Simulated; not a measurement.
# N_Si (0) in a 72-atom cell of Si (Fd-3m), part 2 of 2

How does the lattice of Si (Fd-3m) respond to N_Si at charge 0, and which states lie at the filling edge? The model is a cell of 72 host atoms with 1 Si taken out and 1 N put in.

Plane-wave PAW DFT, PBEsol and LDA; relaxation and single points of a defect supercell.

So far: Set-up; Relaxing the atoms, PBEsol.

**3. Single point**

Level of this step: plane-wave PAW DFT, PBEsol; single point of a neutral defect supercell on the structure relaxed with PBEsol.

This run also reports how far each state near the gap is spread, and the spin density at the nuclei.

Input file q0_M1.point/input.yaml:

```yaml
crystal:
  checkpoint: "../q0_M1.relax.run"
  host: checkpoint
basis:
  ecutwfc: 420
  xc_grid: 2
hamiltonian:
  xc: pbesol
kpoints:
  mp_grid: { grid: [1, 1, 1], shift: [0.25, 0.25, 0.25] }
magnetization:
  spin_polarized: true
  initial_magnetization: 1
  spin_locking: { lock_magnetization: hard }
scf:
  occupations: { method: fixed }
  max_iter: 60
output:
  forces: true
  eigenvalues: true
  charged_corrections:
    epsilon: 13.29
    static_epsilon: 13.29
    defect_position: [0.583333, 0.583333, 0.4375]
  eigenstates: { localisation: true }
  populations: true
  efg: {}
checkpoint:
  read: "../q0_M1.relax.run"
  write: "../q0_M1.point.run"
  compress: false
  write_wavefunctions: false
  write_every: 100000
```

Run with:

```console
$ dft run input.yaml --threads 4 --pin off --max-ram 6594MiB --backend cpu --events-out ev --progress --plain --runs-dir out
```

Numbers of over 12 decimals in the logs are rounded to 6 here.

What it wrote:

```text
[...]
crystal.checkpoint: the structure is that of <dir>, a `relax` run, at its step 8: its result, under pbesol at a charge of 0 e; 72 atoms read, 0 with a starting moment; crystal.structure_sha256 for this input is
[...]
Crystal: 72 atoms, lattice volume = 1443.893 Å³
Basis set: ecut = 420 eV, 28153 PW (Γ), exchange–correlation on 160×160×216 points (8 copies of the dense FFT grid, shifted against one another)
Bands: 217, of which v1, the nominal top of the filled ones, is band 145 counted from 1 (144 counted from 0)
Symmetry: 1 space group operations
[...]
k-points: 1
[...]
Starting moments: Σ|m| = 1 μB on 72 of 72 sites; this step starts from the density that it was given
[...]
SCF iter   1: F=—  HF=-44500.085095 eV  |F-HF|=—  |Δ(HF+E_count)|=         —  Δρ=1.73e-7 (↑1.65e-7 ↓1.73e-7)  dr2=2.17e-9  dr2_m=1.06e-11  M=1.000 μB ∫|m|=1.089 μB  β_m=0.30  ethr=2.34e-12  ⟨swp⟩=3.5  Hψ=1007  notcnv=0
[...]
SCF iter   2: F=-44500.085095 eV  HF=-44500.085095 eV  |F-HF|=7.28e-12  |Δ(HF+E_count)|=  1.31e-10  Δρ=1.32e-7 (↑1.27e-7 ↓1.32e-7)  dr2=1.38e-9  dr2_m=5.65e-12  M=1.000 μB ∫|m|=1.089 μB  ethr=1.00e-12  ⟨swp⟩=1.0  Hψ=442  notcnv=0
SCF 1 converged in 2 iterations: F = -44500.085095 eV  dr2 = 1.38e-9
[...]
SCF converged after 2 iterations
Magnetization: 1.0000 μB (145.0000 up, 144.0000 down)
Absolute magnetization: 1.0909 μB (∫|ρ↑−ρ↓|, with the PAW one-centre terms)
[...]
Per-site moments (μB) at R_I (Å): [(-9.047167952791974e-5, 0.964057), (0.00165906, 0.971666), (0.000366503, 0.970013), [... 69 left out ...]
Free energy (F): -44500.085095 eV
[...]
Internal energy: -44500.085095 eV  (E = F + TS)
E sigma→0 (E₀):  -44500.085095 eV
Fermi energy:    6.150281 (↑ 6.150281, ↓ 5.932702) eV
[...]
--- Forces (eV/Å), atoms counted from 1 ---
  atom   1  Si     0.00003201    -0.00044252     0.00032505
  atom   2  Si    -0.00019676    -0.00122426    -0.00000276
  [... 10 atoms left out ...]
  atom  13  Si    -0.00086970    -0.00168417     0.00264265
  [... 15 atoms left out ...]
  atom  29  Si     0.00006805     0.00068017    -0.00004493
  [... 5 atoms left out ...]
  atom  35  N     -0.00925145    -0.00475949    -0.00775007
  atom  36  Si     0.00591555     0.00590985     0.00696243
  atom  37  Si    -0.00234367    -0.00353823    -0.00006908
  atom  38  Si     0.00123830     0.00163313    -0.00236208
  [... 2 atoms left out ...]
  atom  41  Si    -0.00182425    -0.00377989     0.00476064
  [... 2 atoms left out ...]
  atom  44  Si     0.00558003    -0.00165063    -0.00128280
  [... 12 atoms left out ...]
  atom  57  Si    -0.00016801    -0.00160298    -0.00011527
  [... 2 atoms left out ...]
  atom  60  Si    -0.00338191     0.00242484    -0.00045095
  [... 12 atoms left out ...]
  max |Σ_I F_I| component: 1.24e-5 eV/Å
--- PAW observables at the nuclei: V_zz in 10²¹ V/m², potentials from the cell's mean, atoms counted from 1 ---
  [... 24 lines on atoms farther from the defect left out ...]
  atom  13  Si V_zz =    -1.266066   η = 0.5179   by run symmetry: allowed
            electrostatic potential = -1358.171147 V   contact ρ = 12761.455291 e/Å³   contact ρ_s (e/Å³): all electrons -0.037890, valence -0.036918
  [... 30 lines on atoms farther from the defect left out ...]
  atom  29  Si V_zz =    -1.268686   η = 0.5213   by run symmetry: allowed
[...]
atom  35  N  V_zz =    +0.588999   η = 0.5577   by run symmetry: allowed
[...]
atom  36  Si V_zz =    +5.185675   η = 0.3473   by run symmetry: allowed
[...]
atom  37  Si V_zz =    -1.966449   η = 0.3087   by run symmetry: allowed
[...]
atom  38  Si V_zz =    +4.027420   η = 0.4843   by run symmetry: allowed
[...]
atom  41  Si V_zz =    -1.244141   η = 0.5382   by run symmetry: allowed
[...]
atom  44  Si V_zz =    +4.351811   η = 0.2019   by run symmetry: allowed
[...]
atom  57  Si V_zz =    -1.249467   η = 0.5350   by run symmetry: allowed
[...]
atom  60  Si V_zz =    +4.371070   η = 0.1997   by run symmetry: allowed
[...]
--- Band table (eV) ---
[...]
--- Löwdin populations: 72 sites ---
  site symbol       q [e]    m [muB]
     0     Si      3.9639     0.0007
     1     Si      3.9620     0.0026
  [... 10 atoms left out ...]
    12     Si      3.9752    -0.0010
  [... 15 atoms left out ...]
    28     Si      3.9752    -0.0009
  [... 5 atoms left out ...]
    34      N      5.7280     0.1335
    35     Si      3.7259     0.0932
    36     Si      3.9758     0.0225
    37     Si      3.6910     0.0728
  [... 2 atoms left out ...]
    40     Si      3.9725     0.0020
  [... 2 atoms left out ...]
    43     Si      3.7238     0.1137
  [... 12 atoms left out ...]
    56     Si      3.9724     0.0019
  [... 2 atoms left out ...]
    59     Si      3.7246     0.1144
  [... 12 atoms left out ...]
  spilling = 0.009266 (of n_electrons = 289.000000)
```

It took 31 s on 4 threads of Arm Neoverse V2, shared host; peak memory 3.2 GiB.

From eigenstates.tsv, first k-point; energies on the run's zero. The participation number counts the atoms that a state is spread over, of 72; bands count from 0.

```tsv
spin	band	energy (eV)	occupation	participation	largest share on	share
down	138	5.175	1.00	58.7	Si11	0.03
down	139	5.286	1.00	65.5	Si71	0.02
down	140	5.381	1.00	67.2	Si7	0.02
down	141	5.523	1.00	64.4	Si3	0.02
down	142	5.905	1.00	67.3	Si7	0.02
down	143	5.933	1.00	68.2	Si51	0.02
down	144	6.290	0.00	22.5	N35	0.09
down	145	6.816	0.00	69.6	Si36	0.02
down	146	7.025	0.00	70.4	Si36	0.02
down	147	7.220	0.00	69.7	Si36	0.02
down	148	7.417	0.00	48.6	Si44	0.04
up	139	5.271	1.00	65.2	Si4	0.02
up	140	5.372	1.00	66.5	Si7	0.02
up	141	5.514	1.00	64.3	Si3	0.02
up	142	5.898	1.00	66.9	Si7	0.02
up	143	5.918	1.00	68.0	Si51	0.02
up	144	6.150	1.00	23.3	N35	0.09
up	145	6.785	0.00	66.6	Si36	0.03
up	146	7.001	0.00	69.1	Si40	0.02
up	147	7.200	0.00	67.9	Si36	0.02
up	148	7.368	0.00	43.5	Si44	0.05
up	149	7.452	0.00	50.1	Si38	0.05
```

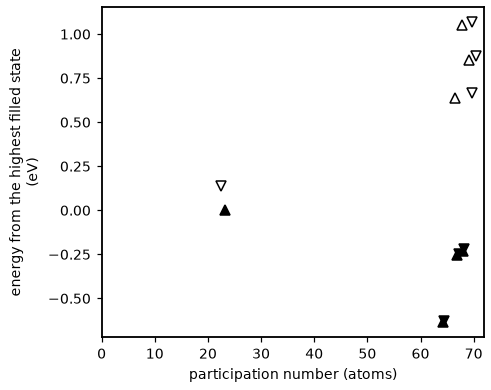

States next to the filling edge at the first k-point: energy against spread. Filled marks are occupied, open marks empty; triangles up and down are the spins.

Under PBEsol at one point at (¼, ¼, ¼), the highest filled state is spin up, spread over 23 of 72 atoms, and the lowest empty one, 0.14 eV above it, is spin down, spread over 22 of 72 atoms.

Valence electrons by atom (Löwdin), nearest atoms first, with the excess over far atoms of the same element, which can also hold differences between inequivalent host sites (the log counts sites from 0):

```tsv
atom	distance from the centre (Å)	electrons	excess
N35	0.02	5.728	-
Si38	1.97	3.691	-0.273
Si44	2.03	3.724	-0.240
Si36	2.03	3.726	-0.238
Si60	2.05	3.725	-0.239
Si13	3.70	3.975	0.011
Si29	3.71	3.975	0.011
Si41	3.72	3.972	0.009
```

The largest moments in the atoms' spheres: N35 0.07, Si60 0.03, Si44 0.03, Si36 0.02, Si12 0.02, Si28 0.02 μB.

Isotropic hyperfine couplings from the contact spin densities (Fermi contact term with core polarisation, no dipolar part), the largest:

```tsv
atom	isotope	distance from the centre (Å)	contact spin density (e/Å³)	A (MHz)
N35	14N	0.02	3.58	171.3
Si60	29Si	2.05	0.835	-110.0
Si44	29Si	2.03	0.829	-109.1
Si36	29Si	2.03	0.734	-96.7
Si12	29Si	5.92	0.413	-54.4
Si28	29Si	5.92	0.413	-54.4
Si4	29Si	5.91	0.394	-51.9
Si40	29Si	5.90	0.229	-30.1
Si19	29Si	3.77	0.220	-29.0
Si51	29Si	3.79	0.220	-29.0
```

**4. Levels and charges at this geometry, LDA**

LDA on the same structure is run to see how far the result rests on the functional, though not on the errors that semilocal functionals share. This run also reports how far each state near the gap is spread, and the spin density at the nuclei.

q0_M1.lda/input.yaml, as its differences from q0_M1.point/input.yaml of step 3:

```diff
@@ -7,3 +7,3 @@
 hamiltonian:
-  xc: pbesol
+  xc: lda
 kpoints:
@@ -15,3 +15,3 @@
 scf:
-  occupations: { method: fixed }
+  occupations: { method: fermi_dirac, width: 0.01 }
   max_iter: 60
@@ -28,4 +28,3 @@
 checkpoint:
-  read: "../q0_M1.relax.run"
-  write: "../q0_M1.point.run"
+  write: "../q0_M1.lda.run"
   compress: false
```

What it wrote:

```text
[...]
Crystal: 72 atoms, lattice volume = 1443.893 Å³
Basis set: ecut = 420 eV, 28153 PW (Γ), exchange–correlation on 160×160×216 points (8 copies of the dense FFT grid, shifted against one another)
Bands: 217, of which v1, the nominal top of the filled ones, is band 145 counted from 1 (144 counted from 0)
Symmetry: 1 space group operations
[...]
k-points: 1
[...]
Starting moments: Σ|m| = 1 μB on 72 of 72 sites
[...]
SCF iter   1: F=—  HF=-43597.068580 eV  |F-HF|=—  |Δ(HF+E_count)|=         —  Δρ=2.45e-2 (↑2.43e-2 ↓2.45e-2)  dr2=5.94e1  dr2_m=2.44e-3  M=1.000 μB ∫|m|=1.000 μB  β_m=0.30  ethr=3.10e-3  ⟨swp⟩=6.0  Hψ=2022  notcnv=0  defer=60
[...]
atom  57  Si V_zz =    -1.288097   η = 0.5469   by run symmetry: allowed
[...]
atom  60  Si V_zz =    +4.493235   η = 0.1980   by run symmetry: allowed
[...]
--- Band table (eV) ---
[...]
--- Löwdin populations: 72 sites ---
  site symbol       q [e]    m [muB]
     0     Si      3.9635     0.0012
     1     Si      3.9620     0.0026
[...]
12     Si      3.9747     0.0002
[...]
28     Si      3.9747     0.0003
[...]
34      N      5.7236     0.1394
    35     Si      3.7285     0.0878
    36     Si      3.9756     0.0227
    37     Si      3.6933     0.0673
[...]
40     Si      3.9721     0.0033
  [... 2 atoms left out ...]
    43     Si      3.7259     0.1056
  [... 12 atoms left out ...]
    56     Si      3.9720     0.0033
  [... 2 atoms left out ...]
    59     Si      3.7267     0.1062
  [... 12 atoms left out ...]
  spilling = 0.009290 (of n_electrons = 289.000000)
[key lines of the parts left out:]
SCF converged after 10 iterations
Magnetization: 1.0000 μB (145.0000 up, 144.0000 down)
Free energy (F): -43583.171088 eV
Fermi energy:    6.102318 (↑ 6.357962, ↓ 5.976228) eV
```

Wall time 51 s (4 threads); peak memory 3.2 GiB.

Reading the cycles: dr2 is the Hartree energy of the density residual (eV), the measure of convergence; HF is the Harris–Foulkes estimate of the energy, which meets the free energy F at convergence.

Under LDA at one point at (¼, ¼, ¼) the largest force component on this structure is 0.04 eV/Å.

Under LDA at one point at (¼, ¼, ¼), the highest filled state is spin up, spread over 23 of 72 atoms, and the lowest empty one, 0.09 eV above it, is spin down, spread over 22 of 72 atoms.

The largest moments in the atoms' spheres: N35 0.08, Si60 0.03, Si44 0.03, Si36 0.02, Si12 0.02, Si28 0.02 μB.

Contact couplings A = (2/3) μ0 ge μB gN μN ρs / (2S h), for each element's most abundant magnetic isotope:

```tsv
atom	isotope	distance from the centre (Å)	contact spin density (e/Å³)	A (MHz)
N35	14N	0.02	3.56	170.3
Si60	29Si	2.05	0.859	-113.1
Si44	29Si	2.03	0.852	-112.2
Si36	29Si	2.03	0.790	-104.0
Si12	29Si	5.92	0.433	-57.0
```

From the caveats of place-levels on the PBEsol run of this state at one point at (¼, ¼, ¼), each cut to its opening words:

- charge 0 (1 μB): flagged: stability check not made

**5. Summary of results**

```
charge                                                                     : 0
total moment                                                               : 1.00 μB, locked in the input
energy gained in the first finished relaxation of this state as set up     : 2.96 eV, from the randomly displaced start
largest displacement from the ideal sites (PBEsol)                         : 0.37 Å
neighbours of N35 (PBEsol)                                                 : Si 1.97, Si 2.03, Si 2.03, Si 2.05, Si 3.70, Si 3.70, Si 3.73, Si 3.73, Si 3.73, Si 3.75, Si 3.75 Å
move of N35 off its site                                                   : 0.02 Å
highest filled state at the first k-point (PBEsol, one point at (¼, ¼, ¼)) : spin up, spread over 23 of 72 atoms
lowest empty state at the first k-point (PBEsol, one point at (¼, ¼, ¼))   : 0.14 eV above it, spin down, spread over 22 of 72 atoms
largest contact hyperfine coupling (PBEsol, one point at (¼, ¼, ¼))        : 171 MHz (14N, N35)
highest filled state at the first k-point (LDA, one point at (¼, ¼, ¼))    : spin up, spread over 23 of 72 atoms
lowest empty state at the first k-point (LDA, one point at (¼, ¼, ¼))      : 0.09 eV above it, spin down, spread over 22 of 72 atoms
largest contact hyperfine coupling (LDA, one point at (¼, ¼, ¼))           : 170 MHz (14N, N35)
```

At charge 0 the cell relaxes by 2.96 eV from its start (a figure that depends in part on that start) in its first finished relaxation; after the last one (PBEsol) atoms stand up to 0.37 Å from the ideal sites; at the first k-point (PBEsol, one point at (¼, ¼, ¼)) the highest filled state is spread over 23 of 72 atoms and the lowest empty one lies 0.14 eV above it. place-levels (PBEsol) holds charge 0 at 1 μB, and puts (+1/0) at -0.02 eV (with band filling) and (0/−1) at 0.23 eV above the valence top, with a gap of 0.43 eV. The energy fell by 2.957 eV from the randomly displaced start; against the sites as typed, Si38 ends farthest off, by 0.37 Å, once the mean shift is taken out. What this leaves open (PBEsol results): one k-point off the zone centre stands for the whole zone; PBEsol makes the gap too small and tends to spread out bound carriers.

[Logs are printed without paths, hosts, clocks, repeated set-up lines and the standing remarks that a program may print on its own settings, such as how far it seeks lower states.]

[Hosts, paths, dates, database ids (printed as entryN), source tags and the programs' standing remarks are cut or masked in the printed files.]

[A defect's name tells the site on which it was built; relaxed atoms can leave that site.]

[For some hosts the program warned that the k-mesh of the response run may be too coarse for force constants and the static dielectric constant; such warnings are not shown here.]
